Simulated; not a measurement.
# Zn_Al (−1) in a 72-atom cell of AlN (P6_3mc)

One charge state (−1) of a substitutional impurity in AlN (P6_3mc), run in a cell of 72 host atoms with 1 Al taken out and 1 Zn put in.

Program: an electronic-structure code. Level of theory: plane-wave PAW DFT, r2SCAN; relaxation and single points of a defect supercell at fixed charge in a uniform background. Results are calculated unless marked as measured.

**1. The structure**

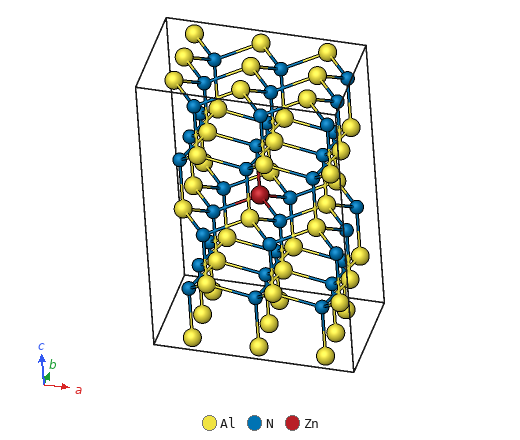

The cell as given, slightly off an axis (aluminium yellow, nitrogen blue, zinc red). Some periodic images of atoms are drawn too.

The cell holds 72 atoms: 35 Al, 36 N and 1 Zn. Cell: a = 9.320 Å, b = 9.320 Å, c = 9.956 Å, α = 90.0°, β = 90.0°, γ = 120.0°. It derives from AlN (space group P6_3mc). Nearest the centre at fractional (0.444, 0.556, 0.500): Zn34 at 0.00 Å, N11 at 1.89 Å, N43 at 1.89 Å, N35 at 1.89 Å, N40 at 1.90 Å, Al9 at 3.07 Å, Al13 at 3.07 Å, Al41 at 3.07 Å. The cell carries charge −1.

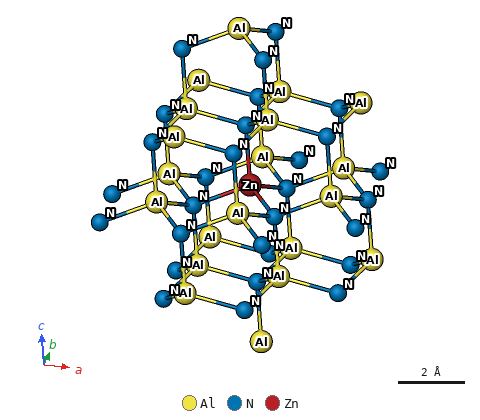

The atoms within 5 Å of the centre.

Structure file:

```xyz
72
Lattice="9.3196 0.0000 0.0000 -4.6598 8.0710 0.0000 0.0000 0.0000 9.9565" Properties=species:S:1:pos:R:3 pbc="T T T"
Al    1.5533    0.8968    2.4852
Al    0.0000    1.7936    4.9743
N     1.5533    0.8968    4.3848
N     0.0000    1.7936    1.8957
Al    1.5533    0.8968    7.4634
Al    0.0000    1.7936    9.9525
N     1.5533    0.8968    9.3631
N     0.0000    1.7936    6.8739
Al    0.0000    3.5871    2.4852
Al   -1.5533    4.4839    4.9743
N     0.0000    3.5871    4.3848
N    -1.5533    4.4839    1.8957
Al    0.0000    3.5871    7.4634
Al   -1.5533    4.4839    9.9525
N     0.0000    3.5871    9.3631
N    -1.5533    4.4839    6.8739
Al   -1.5533    6.2774    2.4852
Al   -3.1065    7.1742    4.9743
N    -1.5533    6.2774    4.3848
N    -3.1065    7.1742    1.8957
Al   -1.5533    6.2774    7.4634
Al   -3.1065    7.1742    9.9525
N    -1.5533    6.2774    9.3631
N    -3.1065    7.1742    6.8739
Al    4.6598    0.8968    2.4852
Al    3.1065    1.7936    4.9743
N     4.6598    0.8968    4.3848
N     3.1065    1.7936    1.8957
Al    4.6598    0.8968    7.4634
Al    3.1065    1.7936    9.9525
N     4.6598    0.8968    9.3631
N     3.1065    1.7936    6.8739
Al    3.1065    3.5871    2.4852
Zn    1.5533    4.4839    4.9743
N     3.1065    3.5871    4.3848
N     1.5533    4.4839    1.8957
Al    3.1065    3.5871    7.4634
Al    1.5533    4.4839    9.9525
N     3.1065    3.5871    9.3631
N     1.5533    4.4839    6.8739
Al    1.5533    6.2774    2.4852
Al    0.0000    7.1742    4.9743
N     1.5533    6.2774    4.3848
N     0.0000    7.1742    1.8957
Al    1.5533    6.2774    7.4634
Al    0.0000    7.1742    9.9525
N     1.5533    6.2774    9.3631
N     0.0000    7.1742    6.8739
Al    7.7663    0.8968    2.4852
Al    6.2130    1.7936    4.9743
N     7.7663    0.8968    4.3848
N     6.2130    1.7936    1.8957
Al    7.7663    0.8968    7.4634
Al    6.2130    1.7936    9.9525
N     7.7663    0.8968    9.3631
N     6.2130    1.7936    6.8739
Al    6.2130    3.5871    2.4852
Al    4.6598    4.4839    4.9743
N     6.2130    3.5871    4.3848
N     4.6598    4.4839    1.8957
Al    6.2130    3.5871    7.4634
Al    4.6598    4.4839    9.9525
N     6.2130    3.5871    9.3631
N     4.6598    4.4839    6.8739
Al    4.6598    6.2774    2.4852
Al    3.1065    7.1742    4.9743
N     4.6598    6.2774    4.3848
N     3.1065    7.1742    1.8957
Al    4.6598    6.2774    7.4634
Al    3.1065    7.1742    9.9525
N     4.6598    6.2774    9.3631
N     3.1065    7.1742    6.8739
```

Screening for the image-charge correction: ε∞ = (4.49, 4.49, 4.72), ε0 = (8.15, 8.15, 9.65), computed on the host (DFPT, PBEsol, on the r2SCAN cell), and a cell off the functional's own equilibrium shifts the ionic part.

The cell's shortest repeat is 9.3 Å.

**2. Geometry, r2SCAN**

Random displacements of about 0.05 Å break the site symmetry at the start, so that the relaxation can reach a distorted minimum if there is one. Forces are taken at one point at (¼, ¼, ¼). The cell holds 1 electron more than the neutral one, with a uniform background that keeps it neutral on the whole.

Contents of qm1.relax/input.yaml:

```yaml
crystal:
  lattice:
    - [3.10652185, 3.0e-08, 0.0]
    - [-1.55326095, 2.69032682, 0.0]
    - [0.0, 0.0, 4.97823886]
  atoms:
    - { symbol: Al, position: [0.66666667, 0.33333333, 0.49920333] }
    - { symbol: Al, position: [0.33333333, 0.66666667, 0.99920333] }
    - { symbol: "N", position: [0.66666667, 0.33333333, 0.88079667] }
    - { symbol: "N", position: [0.33333333, 0.66666667, 0.38079667] }
  supercell: [3, 3, 2]
  defects: [{ substitution: { at: 33, symbol: Zn } }]
total_charge: -1
basis:
  ecutwfc: 500
  xc_grid: 2
hamiltonian:
  xc: r2scan
  pseudopotentials: { kind: paw, paw: { folder: soft_1 } }
kpoints:
  mp_grid: { grid: [1, 1, 1], shift: [0.25, 0.25, 0.25] }
scf:
  occupations: { method: fixed }
  max_iter: 100
output:
  forces: true
  charged_corrections: { epsilon: [4.49, 4.49, 4.72], static_epsilon: [8.15, 8.15, 9.65] }
relax:
  f_tol: 0.02
  max_steps: 80
  random_displacement: { amplitude: 0.05, seed: 8897 }
checkpoint:
  write: "../qm1.relax.run"
  compress: false
  write_wavefunctions: true
  write_every: 100000
```

Run with:

```
dft run input.yaml --threads 4 --pin off --max-ram 7536MiB --backend cpu --events-out ev --progress --plain --runs-dir out
```

Numbers of over 12 decimals in the logs are rounded to 6 here.

The program printed:

```text
[... repeated set-up lines and file paths are left out, and long positions are rounded to six places ...]
Engine: dft, aarch64-unknown-linux-gnu
Pseudopotentials: kind: paw
Pseudopotential: Al, paw, valence charge 3, recommended cutoff 500 eV (meta_gga), soft_1/Al.paw
Pseudopotential: N, paw, valence charge 5, recommended cutoff 500 eV (meta_gga), soft_1/N.paw
Pseudopotential: Zn, paw, valence charge 12, recommended cutoff 500 eV (meta_gga), soft_1/Zn.paw
Functional definition: r2SCAN
  parameter k0 = 0.174
  parameter k1 = 0.065
  parameter a1 = 4.9479
  exchange = r2scan_x(k0 = k0, k1 = k1, a1 = a1)
  correlation = r2scan_c
Crystal: 72 atoms, lattice volume = 748.907 Å³
Basis set: ecut = 500 eV, 18913 PW (Γ), exchange–correlation on 144×144×150 points (8 copies of the dense FFT grid, shifted against one another)
Bands: 221, of which v1, the nominal top of the filled ones, is band 149 counted from 1 (148 counted from 0)
Symmetry: 1 space group operations
k-points: 1
Non-local potential: Al, projectors of the file, l = 0: 2, l = 1: 2, l = 2: 1
Non-local potential: N, projectors of the file, l = 0: 2, l = 1: 2, l = 2: 1
Non-local potential: Zn, projectors of the file, l = 0: 2, l = 1: 2, l = 2: 3, l = 3: 1
PAW form: soft (Blöchl's): semilocal exchange-correlation on the pseudo side does not see the compensation charge
PAW frozen core: Al, regenerated for the run's functional (the file was generated under x = pbe(κ = 0.804, μ = 0.219515), c = pbe(β = 0.066725))
PAW frozen core: N, regenerated for the run's functional (the file was generated under x = pbe(κ = 0.804, μ = 0.219515), c = pbe(β = 0.066725))
PAW frozen core: Zn, regenerated for the run's functional (the file was generated under x = pbe(κ = 0.804, μ = 0.219515), c = pbe(β = 0.066725))
PAW one-centre angular grid: Al, 302 points (default); XC on 160 Gauss nodes
PAW one-centre angular grid: N, 302 points (default); XC on 160 Gauss nodes
PAW one-centre angular grid: Zn, 590 points (default); XC on 160 Gauss nodes
Initial density: superposition of atomic densities (chi_scale 0.1, normalization cell, long waves kept (reshape's long-wave potential 0.27 eV rms))
Initial wavefunctions: pseudopotential atomic-orbital guess
Functional: x = r2scan, c = r2scan; τ floored in thin density (d = 2e-4 eV/Å³)
SCF iter   1: F=—  HF=-36231.113461 eV  |F-HF|=—  |Δ(HF+E_count)|=         —  Δρ=1.32e-1  dr2=1.61e2  dr2_τ=1.88e1  ethr=3.10e-3  ⟨swp⟩=5.0  Hψ=713  notcnv=0  defer=67
preconditioner: auto → Resta (q_TF=auto, 2.340 Å⁻¹)  ε∞=3.3  [insulator: Δε(μ)=6.499 eV  Ē_g=15.285 eV  n_scr=162 (ndim 8)  ℏωp=23.4 eV  f_vac=0.000  ε∞_Penn≈3.3]
SCF iter   2: F=—  HF=-36192.568619 eV  |F-HF|=—  |Δ(HF+E_count)|=    3.85e1  Δρ=4.65e-2  dr2=1.14e1  dr2_τ=3.46e0  ethr=3.10e-3  ⟨swp⟩=4.0  Hψ=489  notcnv=0  defer=67
SCF iter   3: F=—  HF=-36196.154902 eV  |F-HF|=—  |Δ(HF+E_count)|=    3.59e0  Δρ=2.40e-2  dr2=2.91e0  dr2_τ=1.48e-1  ethr=3.10e-3  ⟨swp⟩=3.0  Hψ=343  notcnv=0  defer=66
SCF iter   4: F=—  HF=-36196.709097 eV  |F-HF|=—  |Δ(HF+E_count)|=   5.54e-1  Δρ=1.29e-2  dr2=6.48e-1  dr2_τ=6.88e-3  ethr=9.75e-4  ⟨swp⟩=3.0  Hψ=246  notcnv=0  defer=69
SCF iter   5: F=—  HF=-36196.434461 eV  |F-HF|=—  |Δ(HF+E_count)|=   2.75e-1  Δρ=1.76e-3  dr2=1.47e-2  dr2_τ=1.71e-3  ethr=2.17e-4  ⟨swp⟩=2.0  Hψ=335  notcnv=0  defer=70
SCF iter   6: F=—  HF=-36196.434626 eV  |F-HF|=—  |Δ(HF+E_count)|=   1.64e-4  Δρ=6.14e-4  dr2=2.78e-3  dr2_τ=2.00e-4  ethr=4.93e-6  ⟨swp⟩=2.0  Hψ=273  notcnv=0  defer=70
SCF iter   7: F=—  HF=-36196.433967 eV  |F-HF|=—  |Δ(HF+E_count)|=   6.59e-4  Δρ=1.85e-4  dr2=2.51e-4  dr2_τ=2.42e-5  ethr=9.33e-7  ⟨swp⟩=2.0  Hψ=272  notcnv=0  defer=70
SCF iter   8: F=—  HF=-36196.434002 eV  |F-HF|=—  |Δ(HF+E_count)|=   3.50e-5  Δρ=9.47e-5  dr2=4.52e-5  dr2_τ=1.36e-6  ethr=8.44e-8  ⟨swp⟩=2.0  Hψ=303  notcnv=0  defer=70
SCF iter   9: F=-36196.433993 eV  HF=-36196.433995 eV  |F-HF|=2.03e-6  |Δ(HF+E_count)|=   6.66e-6  Δρ=1.81e-5  dr2=2.20e-6  dr2_τ=2.35e-7  ethr=3.36e-9  ⟨swp⟩=5.0  Hψ=643  notcnv=0
SCF 1 converged in 9 iterations: F = -36196.433993 eV  dr2 = 2.20e-6
  greatest PAW one-centre occupation: 0.985 electrons in one spin orbital (limit 2), on the Zn atom at site 33 (counted from 0), in its partial waves of l = 2
relax step   1: F+E_penalty+E_count = -36196.43399334 eV  Δ(F+E_penalty+E_count) = +0.000e0 eV  max|allowed force component| = 3.649e0 eV/Å  Δτ_max = 0.0000 Å  (9 SCF iters, dr2 threshold 1.00e-5 eV, accepted)
[... the SCF cycles and remarks between the steps are left out from here to the last step ...]
relax step   2: F+E_penalty+E_count = -36198.65968991 eV  Δ(F+E_penalty+E_count) = -2.226e0 eV  max|allowed force component| = 1.672e0 eV/Å  Δτ_max = 0.0792 Å  (6 SCF iters, dr2 threshold 1.00e-4 eV, accepted)
relax step   3: F+E_penalty+E_count = -36199.56778670 eV  Δ(F+E_penalty+E_count) = -9.081e-1 eV  max|allowed force component| = 1.282e-1 eV/Å  Δτ_max = 0.0953 Å  (6 SCF iters, dr2 threshold 1.00e-4 eV, accepted)
relax step   4: F+E_penalty+E_count = -36199.57454672 eV  Δ(F+E_penalty+E_count) = -6.760e-3 eV  max|allowed force component| = 6.207e-2 eV/Å  Δτ_max = 0.0138 Å  (6 SCF iters, dr2 threshold 1.03e-6 eV, accepted)
SCF iter   1: F=—  HF=-36199.576294 eV  |F-HF|=—  |Δ(HF+E_count)|=         —  Δρ=2.20e-4  dr2=5.26e-4  dr2_τ=1.14e-3  ethr=1.49e-6  ⟨swp⟩=4.0  Hψ=430  notcnv=0  defer=70
SCF iter   2: F=—  HF=-36199.576204 eV  |F-HF|=—  |Δ(HF+E_count)|=   8.96e-5  Δρ=1.15e-4  dr2=1.39e-4  dr2_τ=2.45e-6  ethr=1.76e-7  ⟨swp⟩=3.0  Hψ=349  notcnv=0  defer=64
SCF iter   3: F=—  HF=-36199.576161 eV  |F-HF|=—  |Δ(HF+E_count)|=   4.29e-5  Δρ=4.62e-5  dr2=1.21e-5  dr2_τ=1.83e-6  ethr=4.66e-8  ⟨swp⟩=2.0  Hψ=273  notcnv=0  defer=64
SCF iter   4: F=—  HF=-36199.575665 eV  |F-HF|=—  |Δ(HF+E_count)|=   4.96e-4  Δρ=1.90e-5  dr2=1.85e-6  dr2_τ=4.86e-8  ethr=4.05e-9  ⟨swp⟩=2.0  Hψ=280  notcnv=0  defer=64
SCF iter   5: F=—  HF=-36199.575665 eV  |F-HF|=—  |Δ(HF+E_count)|=   6.50e-8  Δρ=7.81e-6  dr2=3.41e-7  dr2_τ=2.85e-8  ethr=6.21e-10  ⟨swp⟩=2.0  Hψ=270  notcnv=0  defer=64
SCF iter   6: F=-36199.575665 eV  HF=-36199.575665 eV  |F-HF|=6.33e-9  |Δ(HF+E_count)|=   5.33e-8  Δρ=1.62e-6  dr2=1.71e-8  dr2_τ=2.23e-9  ethr=3.36e-11  ⟨swp⟩=4.0  Hψ=626  notcnv=0
SCF 5 converged in 6 iterations: F = -36199.575665 eV  dr2 = 1.71e-8
relax step   5: F+E_penalty+E_count = -36199.57566501 eV  Δ(F+E_penalty+E_count) = -1.118e-3 eV  max|allowed force component| = 9.400e-3 eV/Å  Δτ_max = 0.0036 Å  (6 SCF iters, accepted)
NSCF: frozen V_eff on 1 k-points
the band table was solved once a step of the walk had ended and its energy, with any forces and stress, was formed, with the checks that follow a solve (1192 applications of the Hamiltonian). They found nothing against the state; [...]
iter 1 solved again at ethr=5.75e-12 eV; its pass at ethr=3.10e-3 eV (dr2=1.71e-8 eV) is discarded
SCF iter   1: F=—  HF=-36199.575665 eV  |F-HF|=—  |Δ(HF+E_count)|=         —  Δρ=1.62e-6  dr2=1.71e-8  dr2_τ=2.23e-9  ethr=5.75e-12  ⟨swp⟩=1.0  Hψ=617  notcnv=0
SCF iter   2: F=-36199.575665 eV  HF=-36199.575665 eV  |F-HF|=3.43e-9  |Δ(HF+E_count)|=   5.63e-9  Δρ=9.65e-7  dr2=6.03e-9  dr2_τ=2.09e-10  ethr=5.74e-12  ⟨swp⟩=3.0  Hψ=458  notcnv=0
SCF 6 converged in 2 iterations: F = -36199.575665 eV  dr2 = 6.03e-9
NSCF: frozen V_eff on 1 k-points
the band table was solved once a step of the walk had ended and its energy, with any forces and stress, was formed, with the checks that follow a solve (798 applications of the Hamiltonian). They found nothing against the state; [...]
SCF converged after 2 iterations
Free energy (F): -36199.575665 eV
Harris-Foulkes:  -36199.575665 eV  (|F-HF|=3.43e-9)
Internal energy: -36199.575665 eV  (E = F + TS)
E sigma→0 (E₀):  -36199.575665 eV
Fermi energy:    7.269703 eV
--- Per-component energies (eV) ---
  E_band       = 457.496780
  E_kinetic    = 5817.597770
  E_local      = -10063.044493  (includes V_loc(G=0)·N_el)
  E_nonlocal   = 2392.819943
  E_hartree    = 3840.743542
  E_xc         = -3511.519432
  E_vxc        = -4277.910747  (∫ρ·V_xc dr)
  E_paw        = -23222.999786  (= ΣΔE_a)
  E_vpaw       = -1321.784869  (= ΣTr[D̂ρ^β])
  E_aug_tail   = 0.000485  (compensation charges beyond the density's cutoff)
  E_vtau       = 228.331530  (kinetic-family band-sum trace: ∫τ·v_τ [+ j·A + Jᵃ·Aᵃ] dr)
  E_ewald      = -11449.822960
  E_core_change = -3.350733  (= ΣΔE_core)
  E_smearing   = -0.000000  (= −TS)
  E_closure    = -0.000000  (closes the sum)
  E_deformation_potential = -17.222695  (in the stress; not in F)
  Σ components = -36199.575665   (vs F -36199.575665, Δ=0.00e0)
--- Forces (eV/Å), atoms counted from 1 ---
  atom   1  Al    -0.00044022    -0.00226674    -0.00462738
  atom   2  Al    -0.00049289    -0.00377875    -0.00005642
  [... 6 atoms left out ...]
  atom   9  Al    -0.00090141     0.00052632    -0.00264945
  [... 1 atom left out ...]
  atom  11  N      0.00702088     0.00278997     0.00735083
  [... 1 atom left out ...]
  atom  13  Al    -0.00053771    -0.00273573    -0.00008823
  [... 20 atoms left out ...]
  atom  34  Zn    -0.00930398     0.00013638    -0.00331955
  atom  35  N      0.00157127     0.00120340     0.00016915
  [... 1 atom left out ...]
  atom  37  Al    -0.00065662    -0.00077122     0.00068772
  [... 2 atoms left out ...]
  atom  40  N      0.00084373     0.00243783     0.00450762
  atom  41  Al    -0.00111363     0.00075499    -0.00465745
  [... 1 atom left out ...]
  atom  43  N      0.00156375    -0.00198992     0.00328560
  [... 1 atom left out ...]
  atom  45  Al     0.00259809     0.00030788    -0.00141767
  [... 27 atoms left out ...]
  max |Σ_I F_I| component: 1.21e-2 eV/Å
--- Charged-cell corrections in eV (Makov–Payne, q = -1.000 e, ε = [8.150, 8.150, 9.650]) ---
  F (periodic)     = -36199.575665  (uncorrected; the corrections below are reported, never added to it)
  E_corr1          = +0.262777  (monopole, q²α_M/2ε̄L, of the cell on which ε is isotropic)
  F Makov-Payne    = -36199.312888  (F + E_corr1; no measured alignment; for a localised charge, not one spread in a band: unchecked)
  no potential alignment in this run, which stands beside a crystal: run the host's input off dft write-host-input, and read the two finished runs by dft place-levels (neither reads a slab, a wire or a sheet, whose cell leaves a vacuum)
--- Band table (eV) ---
  k-point 0: bands = ["-8.7416", "-8.4459", "-8.3724", "-8.2784", [... 213 left out ...] "17.8075", "17.8821", "17.9265", "17.9747"]
--- Relaxed structure (5 steps of the walk, 5 accepted, 0 SCFs on fresh bases) ---
  F+E_penalty+E_count = -36199.57566501 eV   max|allowed force component| = 9.400e-3 eV/Å
  atoms:
    - { symbol: Al, position: [0.221838, 0.111392, 0.250167] }
    - { symbol: Al, position: [0.110822, 0.223571, 0.499343] }
    [... 6 atoms left out ...]
    - { symbol: Al, position: [0.221527, 0.444333, 0.250430] }
    [... 1 atom left out ...]
    - { symbol: N, position: [0.208340, 0.437859, 0.436466] }
    [... 1 atom left out ...]
    - { symbol: Al, position: [0.222408, 0.444854, 0.750750] }
    [... 20 atoms left out ...]
    - { symbol: Zn, position: [0.443668, 0.555918, 0.501614] }
    - { symbol: N, position: [0.561124, 0.438377, 0.436490] }
    [... 1 atom left out ...]
    - { symbol: Al, position: [0.554643, 0.444836, 0.750697] }
    [... 2 atoms left out ...]
    - { symbol: N, position: [0.444021, 0.555425, 0.704759] }
    - { symbol: Al, position: [0.555154, 0.777947, 0.250447] }
    [... 1 atom left out ...]
    - { symbol: N, position: [0.561643, 0.791147, 0.436483] }
    [... 1 atom left out ...]
    - { symbol: Al, position: [0.554624, 0.777076, 0.750746] }
    [... 27 atoms left out ...]
```

The job ended after 83 s (4 threads of Arm Neoverse V1, shared host; peak memory 1.6 GiB; 5.3 min of CPU time).

The steps of the relaxation:

```csv
step,energy less that of the first step (eV),largest force component (eV/Å)
1,0.0000,3.6488
2,-2.2257,1.6719
3,-3.1338,0.1282
4,-3.1406,0.0621
5,-3.1417,0.0094
```

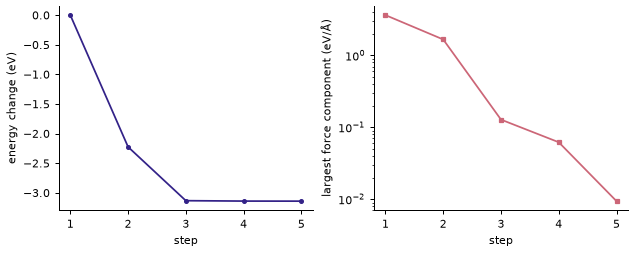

Energy and largest force along the relaxation.

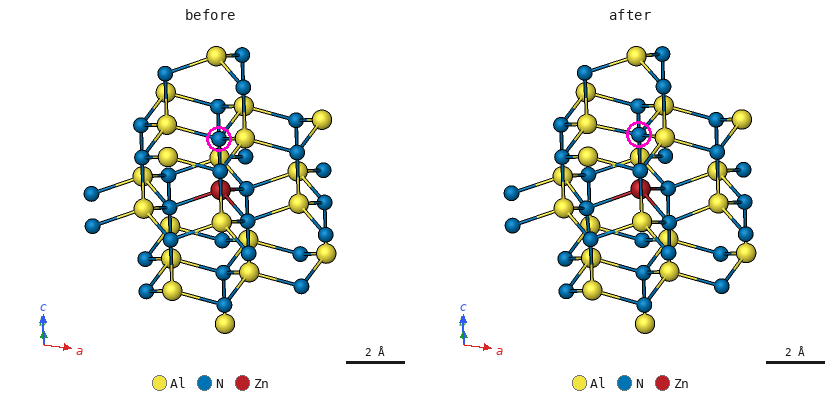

Before and after: the atoms that start within 5 Å of the centre. N40, which moves most, is ringed if it is among them.

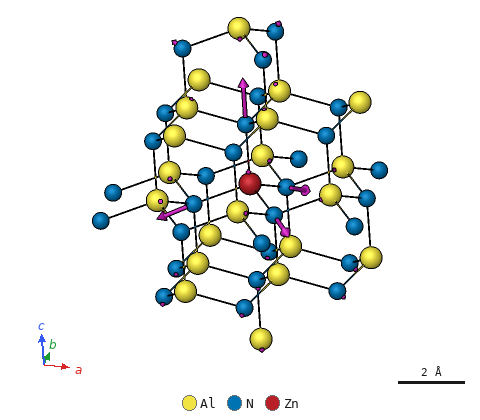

Displacements in the relaxation from the typed sites near the centre, exaggerated, the mean shift taken out; the longest in the cell stands for 0.14 Å.

The atoms that moved most (Å, from the sites as typed, ahead of the random displacement, the mean shift of all atoms taken out):

```csv
atom,dx,dy,dz,length
N40,0.002,-0.001,0.141,0.141
N11,-0.093,-0.054,-0.041,0.115
N43,0.000,0.108,-0.041,0.115
N35,0.086,-0.049,-0.041,0.107
N47,-0.003,0.017,0.014,0.023
N15,-0.016,-0.006,0.014,0.023
Zn34,-0.004,0.003,0.018,0.019
N39,0.011,-0.006,0.014,0.019
```

The largest force component ends at 0.0094 eV/Å, within the tolerance of 0.02 eV/Å. The energy fell by 3.14 eV, counted from the randomly displaced start.

Neighbours of Zn34 at the end:

```csv
atom,distance (Å)
N35,2.004
N43,2.006
N11,2.007
N40,2.023
Al45,3.056
Al13,3.056
Al37,3.060
Al41,3.077
Al9,3.077
Al33,3.080
Al42,3.096
Al10,3.096
Al66,3.099
Al2,3.100
Al58,3.102
Al26,3.102
```

[end of part 1 of 2]

[Logs are printed without paths, hosts, clocks, repeated set-up lines and the standing remarks that a program may print on its own settings, such as how far it seeks lower states.]

[Hosts, paths, dates, database ids (printed as entryN), source tags and the programs' standing remarks are cut or masked in the printed files.]

[A defect's name tells the site on which it was built; relaxed atoms can leave that site.]

[For some hosts the program warned that the k-mesh of the response run may be too coarse for force constants and the static dielectric constant; such warnings are not shown here.]
